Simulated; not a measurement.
# Quasiparticle gap of Bi2Se3 (R-3m)

Wanted: the gap of Bi2Se3 (R-3m) with a many-body correction, and the time that it takes.

Program: an electronic-structure code. Level of theory: PBE, then G0W0 on it, plane waves, PAW. Results are calculated unless marked as measured.

**Experimental background.**

- Gap 215 ± 10 meV: direct gap at Gamma, corrected for Burstein-Moss shift; infrared ellipsometry, critical point fit; 10 K; film on BaF2(111) (“Interband absorption edge in topological insulators Bi2(Te1-xSex)3”, 2017, arxiv:1711.08177).

- Gap 220 ± 5 meV: direct gap from earlier experiment; luminescence, transmission and magneto-transport; 10 K; bulk crystal (quoted in “Interband absorption edge in topological insulators Bi2(Te1-xSex)3”, 2017, arxiv:1711.08177).

- Gap 0.35 eV: bulk band gap, quoted from earlier experiment; bulk crystal (quoted in “Pressure-induced phase transition in Bi2Se3 at 3 GPa: electronic topological transition or not?”, 2016, arxiv:1602.05854).

- Gap 0.47 eV: direct optical gap from (ahv)^2 versus hv plot; optical absorption; film (n-type MBE film on sapphire, about 1e17 cm-3 electrons) on Al2O3 (001) (“Epitaxial Growth of Bi2Se3 Infrared Transparent Conductive Film and Heterojunction Diode by Molecular Beam Epitaxy”, 2022, pmc:8822219).

### Step 1. The starting structure

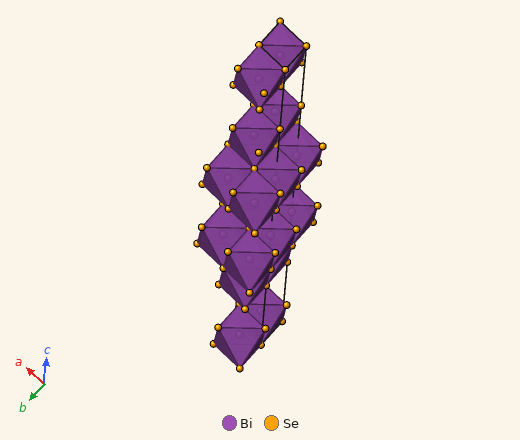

The cell as given, from a free direction (bismuth purple, selenium orange). 1×2×1 cells are drawn. This picture shows the conventional cell, with its axes. Bonds to atoms that aren't drawn are left out. Some periodic images of atoms are drawn too.

The cell and positions are those that the Materials Project relaxed with its own functionals (PBE, PBE+U or r2SCAN), kept fixed. Spin-orbit coupling is left out unless a step names it. The default PAW set here is soft_1. Its files were made with PBE.

### Step 2. The PBE band structure

Levels along a band path and on the mesh show where this functional puts the band edges.

This step: DFT, PBE, plane waves, PAW.

The input, input.yaml:

```yaml
crystal:
  lattice:
    - [2.0956832629, 1.209943296, 9.9762290674]
    - [-2.0956832629, 1.209943296, 9.9762290674]
    - [0.0, -2.419886592, 9.9762290674]
  atoms:
    - { symbol: Bi, position: [0.398435, 0.398435, 0.398435] }
    - { symbol: Bi, position: [0.601565, 0.601565, 0.601565] }
    - { symbol: Se, position: [0.0, 0.0, 0.0] }
    - { symbol: Se, position: [0.215715, 0.215715, 0.215715] }
    - { symbol: Se, position: [0.784285, 0.784285, 0.784285] }
kpoints:
  mp_grid: { grid: [6, 6, 6] }
  band_path:
    path:
      - [[0.0, 0.0, 0.0], [0.5, 0.5, 0.5], [0.82352702, 0.17647298, 0.5]]
      - [[0.5, -0.17647298, 0.17647298], [0.5, 0.0, 0.0], [0.0, 0.0, 0.0], [0.33823649, -0.33823649, 0.0]]
      - [[0.66176351, 0.0, 0.33823649], [0.5, 0.0, 0.5], [0.0, 0.0, 0.0]]
    npoints: 10
hamiltonian:
  xc: pbe
  pseudopotentials: { kind: paw, paw: { folder: "./paw" } }
scf:
  occupations: { method: fermi_dirac, width: 0.02 }
  n_extra_bands: 5
output:
  eigenvalues: true
  write_density: true
  write_potential: true
  elf: true
  volumetric_format: npy
```

Command:

```bash
> dft run input.yaml --threads 4 --pin off --max-ram 138240MiB --backend cuda --events-out ev --progress --plain --runs-dir out --devices 1 --max-vram 26GiB
```

Numbers of over 12 decimals in the logs are rounded to 6 here.

Output:

```text
basis.fft_grid_basis auto: the FFT boxes are laid along the combinations [[1, -1, 0], [0, 1, 0], [0, -1, 1]] of the cell's own vectors, 4.191, 10.266 and 4.191 Å long. The dense box has 30×72×30 points. Along the cell's own vectors, as sized, it would have 72×72×72, 5.76 times as many. Of the 12 symmetry operations that the crystal satisfies within crystal.symmetry.tolerance (time reversal apart; of a slab, those tha [...]
scf.n_extra_bands = 5 over 39 filled bands (N_el = 78.0): the run solves 44 bands
GPUs: using 1 of 1 available (devices: 1).
Engine: dft, x86_64-unknown-linux-gnu
Pseudopotentials: kind: paw
Pseudopotential: Bi, paw, valence charge 15, recommended cutoff 420 eV (normal), <dir>
Pseudopotential: Se, paw, valence charge 16, recommended cutoff 420 eV (normal), <dir>
Functional definition: PBE
  parameter kappa = 0.804
  parameter beta = 0.066725
  exchange = pbe_x(kappa = kappa, mu = beta*pi^2/3)
  correlation = pbe_c(beta = beta)
device memory: the entry about to start is reckoned to put 2.7 GiB on a device that reports 75.4 GiB free (of which the cap on the GPU budget leaves the run 26.0 GiB)
GPU FFT provider: cuFFT
GPU libraries: cuBLAS 13.8.2, cuFFT 12.4.0, cuSOLVER 12.3.4
Crystal: 5 atoms, lattice volume = 151.778 Å³
Basis set: ecut = 420 eV, 2901 PW (Γ), FFT grids on a1−a2, a2, −a2+a3
Bands: 44, of which v1, the nominal top of the filled ones, is band 39 counted from 1 (38 counted from 0)
Symmetry: 12 space group operations
Space group: R-3m (ITA 166), of the structure as read, at distance tolerance 5.3e-5 Å
k-points: 32 of 216
Non-local potential: Bi, projectors of the file, l = 0: 2, l = 1: 2, l = 2: 2, l = 3: 1
Non-local potential: Se, projectors of the file, l = 0: 2, l = 1: 2, l = 2: 3, l = 3: 1
PAW form: soft (Blöchl's): semilocal exchange-correlation on the pseudo side does not see the compensation charge
PAW one-centre angular grid: Bi, 590 points (default); XC on 64 Gauss nodes
PAW one-centre angular grid: Se, 590 points (default); XC on 64 Gauss nodes
Initial density: superposition of atomic densities (chi_scale 0.1, normalization cell, long waves kept (reshape's long-wave potential 0.42 eV rms))
Initial wavefunctions: pseudopotential atomic-orbital guess
GPU buffer pool allocated for 64800 grid points (all kernels)
GPU transforms: local potential and band sums: pruned to the plane-wave sphere, on 30×72×30
Functional: x = pbe(κ = 0.804, μ = 0.219515), c = pbe(β = 0.066725)
SCF iter   1: F=—  HF=-41208.271647 eV  |F-HF|=—  |Δ(HF+E_count)|=         —  Δρ=2.78e-2  dr2=5.04e0  ethr=3.10e-3  ⟨swp⟩=8.5  Hψ=5530  notcnv=0
preconditioner: auto → Kerker (q_TF=auto, 2.442 Å⁻¹)  [metal: Δε(μ)=0.020 eV  Ē_g=8.156 eV  σ=0.020 eV  W_gap=0.25  n_scr=42 (ndim 8)  ℏωp=15.9 eV  f_vac=0.046  D(μ)=0.22/eV (n_scr^D=0)]
SCF iter   2: F=—  HF=-41207.860167 eV  |F-HF|=—  |Δ(HF+E_count)|=   4.11e-1  Δρ=1.53e-2  dr2=1.46e0  ethr=3.10e-3  ⟨swp⟩=2.0  Hψ=1823  notcnv=0
preconditioner: auto → Resta (q_TF=auto, 2.442 Å⁻¹)  ε∞=4.8  [insulator: Δε(μ)=0.232 eV  Ē_g=8.177 eV  σ=0.020 eV  W_gap=0.99  n_scr=42 (ndim 8)  ℏωp=15.9 eV  f_vac=0.041  D(μ)=0.00/eV (n_scr^D=0)  ε∞_Penn≈4.8]
SCF iter   3: F=—  HF=-41207.697967 eV  |F-HF|=—  |Δ(HF+E_count)|=   1.62e-1  Δρ=4.46e-3  dr2=7.54e-2  ethr=1.87e-3  ⟨swp⟩=2.2  Hψ=1718  notcnv=0
SCF iter   4: F=—  HF=-41207.686060 eV  |F-HF|=—  |Δ(HF+E_count)|=   1.19e-2  Δρ=1.99e-3  dr2=1.19e-2  ethr=9.66e-5  ⟨swp⟩=3.0  Hψ=3141  notcnv=0
SCF iter   5: F=—  HF=-41207.684718 eV  |F-HF|=—  |Δ(HF+E_count)|=   1.34e-3  Δρ=7.04e-4  dr2=1.12e-3  ethr=1.53e-5  ⟨swp⟩=2.0  Hψ=2816  notcnv=0
SCF iter   6: F=—  HF=-41207.685802 eV  |F-HF|=—  |Δ(HF+E_count)|=   1.08e-3  Δρ=2.52e-4  dr2=1.80e-4  ethr=1.43e-6  ⟨swp⟩=2.0  Hψ=2496  notcnv=0
SCF iter   7: F=—  HF=-41207.685869 eV  |F-HF|=—  |Δ(HF+E_count)|=   6.66e-5  Δρ=9.88e-5  dr2=2.54e-5  ethr=2.31e-7  ⟨swp⟩=2.0  Hψ=2336  notcnv=0
SCF iter   8: F=—  HF=-41207.686090 eV  |F-HF|=—  |Δ(HF+E_count)|=   2.22e-4  Δρ=3.46e-5  dr2=2.72e-6  ethr=3.26e-8  ⟨swp⟩=2.0  Hψ=2656  notcnv=0
SCF iter   9: F=—  HF=-41207.686099 eV  |F-HF|=—  |Δ(HF+E_count)|=   8.51e-6  Δρ=1.38e-5  dr2=4.28e-7  ethr=3.48e-9  ⟨swp⟩=2.0  Hψ=2337  notcnv=0
SCF iter  10: F=-41207.686100 eV  HF=-41207.686100 eV  |F-HF|=6.75e-8  |Δ(HF+E_count)|=   1.42e-6  Δρ=3.67e-6  dr2=3.58e-8  ethr=1.28e-10  ⟨swp⟩=4.2  Hψ=4790  notcnv=0
SCF 1 converged in 10 iterations: F = -41207.686100 eV  dr2 = 3.58e-8
  greatest PAW one-centre occupation: 1.000 electrons in one spin orbital (limit 2), on the Se atom at site 4 (counted from 0), in its partial waves of l = 2
device memory: the entry about to start is reckoned to put 6.0 GiB on a device that reports 71.7 GiB free (of which the cap on the GPU budget leaves the run 26.0 GiB)
NSCF: frozen V_eff on 73 k-points, pencils in batches of 32, up to order 196
SCF converged after 10 iterations
Free energy (F): -41207.686100 eV
Harris-Foulkes:  -41207.686100 eV  (|F-HF|=6.75e-8)
Internal energy: -41207.686100 eV  (E = F + TS)
E sigma→0 (E₀):  -41207.686100 eV
Entropy (-TS):   -0.000000 eV (-0.000 meV/atom)
Fermi energy:    7.907660 eV
--- Per-component energies (eV) ---
  E_band       = -1423.741747
  E_kinetic    = 832.587700
  E_local      = -11141.569082  (includes V_loc(G=0)·N_el)
  E_nonlocal   = -245.002016
  E_hartree    = 5405.752397
  E_xc         = -559.190720
  E_vxc        = -533.504378  (∫ρ·V_xc dr)
  E_paw        = -27712.687217  (= ΣΔE_a)
  E_vpaw       = -1147.758559  (= ΣTr[D̂ρ^β])
  E_aug_tail   = -0.000664  (compensation charges beyond the density's cutoff)
  E_ewald      = -7787.576498
  E_smearing   = -0.000000  (= −TS)
  E_closure    = -0.000000  (closes the sum)
  Σ components = -41207.686100   (vs F -41207.686100, Δ=0.00e0)
--- Band table (eV; the first three rows and the last of 32) ---
  k-point 0: bands = [... 35 lower, 6.2269, 6.7425, 6.7425, 7.6869, 8.1286, 9.3671, 9.3671, 9.9684, ... 1 higher]
  k-point 1: bands = [... 35 lower, 6.6489, 6.7073, 6.8367, 7.1882, 9.1436, 9.6560, 9.8903, 10.0528, ... 1 higher]
  k-point 2: bands = [... 35 lower, 5.6827, 6.5086, 6.7116, 7.2303, 8.9225, 10.0104, 10.2013, 10.8650, ... 1 higher]
  k-point 31: bands = [... 35 lower, 6.4427, 6.6454, 6.6454, 7.3494, 8.3995, 9.5375, 9.5375, 9.9000, ... 1 higher]
```

It took 22 s on 1 × NVIDIA H100 80GB HBM3 (shared by 3 runs) with 4 threads of AMD EPYC 7R13 (Zen 3), shared host; peak memory 0.99 GiB.

This step gave:

```
filled bands         : 39
gap                  : 0.4417 eV
valence top at       : Γ
conduction bottom at : Γ
least direct gap     : 0.4417 eV
```

Over mesh and path the gap is 0.442 eV, direct, at k = Γ.

Electronic bands along the path, in eV, zero at the top of the highest nominally filled band:

| point | band 36 | band 37 | band 38 | band 39 | band 40 | band 41 | band 42 | band 43 |
| --- | --- | --- | --- | --- | --- | --- | --- | --- |
| Γ | -1.46 | -0.94 | -0.94 | 0.00 | 0.44 | 1.68 | 1.68 | 2.28 |
| T | -1.24 | -1.04 | -1.04 | -0.34 | 0.71 | 1.85 | 1.85 | 2.21 |
| H2 | -2.38 | -1.53 | -0.81 | -0.55 | 1.88 | 2.48 | 2.88 | 3.93 |
| jump to H0 | -2.38 | -1.53 | -0.81 | -0.55 | 1.88 | 2.48 | 2.88 | 3.93 |
| L | -2.47 | -1.65 | -1.01 | -0.50 | 1.12 | 2.24 | 3.08 | 3.17 |
| Γ | -1.46 | -0.94 | -0.94 | 0.00 | 0.44 | 1.68 | 1.68 | 2.28 |
| S0 | -2.56 | -1.50 | -0.87 | -0.55 | 1.90 | 2.66 | 2.72 | 4.07 |
| jump to S2 | -2.56 | -1.50 | -0.87 | -0.55 | 1.90 | 2.66 | 2.72 | 4.07 |
| F | -1.72 | -1.44 | -1.24 | -0.90 | 1.53 | 2.18 | 2.65 | 3.13 |
| Γ | -1.46 | -0.94 | -0.94 | 0.00 | 0.44 | 1.68 | 1.68 | 2.28 |

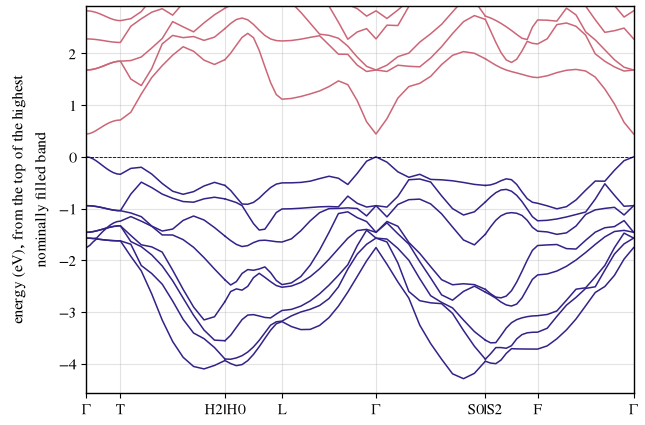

Electronic bands along the path; lines of filled and empty bands in two colours.

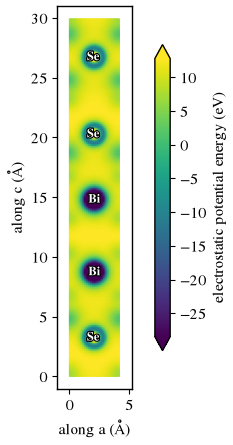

Electrostatic potential energy in the ac plane of the conventional cell at fractional y = 0.000, with atoms of Bi and Se within 0.2 Å of it. With pseudopotentials it is smooth inside the atoms' cores, unlike the true potential. The map starts off the cell's origin, so that atoms lie inside it.

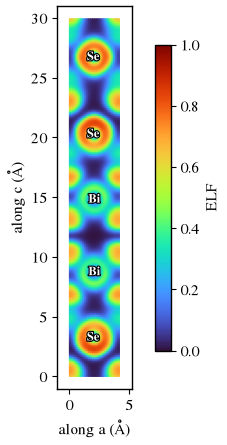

ELF in the ac plane of the conventional cell at fractional y = 0.000, with atoms of Bi and Se within 0.2 Å of it. It is the smooth field of the valence electrons, not physical close to the nuclei. The map starts off the cell's origin, so that atoms lie inside it.

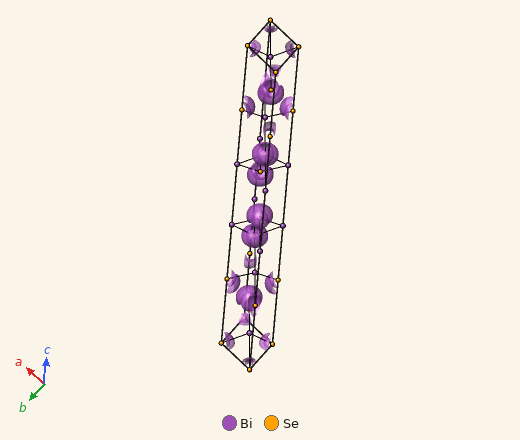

Surface of ELF = 0.76. Bonds to atoms that aren't drawn are left out.

[end of part 1 of 2]

[Paths, hosts, dates, memory and timing lines, banners, echoed tables and standing remarks are left out of the program output.]

[Logs are printed without paths, hosts, clocks, repeated set-up lines and the standing remarks that a program may print on its own settings, such as how far it seeks lower states.]

[Runs of the session that timed out or met a known fault of the program may be left out.]

[Cells called generated may have been cut or substituted from an entry of the Crystallography Open Database or the Materials Project.]

[Hosts, paths, dates, database ids (printed as entryN), source tags and the programs' standing remarks are cut or masked in the printed files.]

[Where an RPA ε∞ is given, it is that of the G0W0 mesh and is not shown converged in it. Names of k-points follow the symmetry that the program found, which can be lower than the space group named. Band edges on a path are those of the sampled points; other points can move an edge, and change direct to indirect where valleys lie close.]

[Hybrid gaps are those of their k-mesh and are not shown converged in it.]
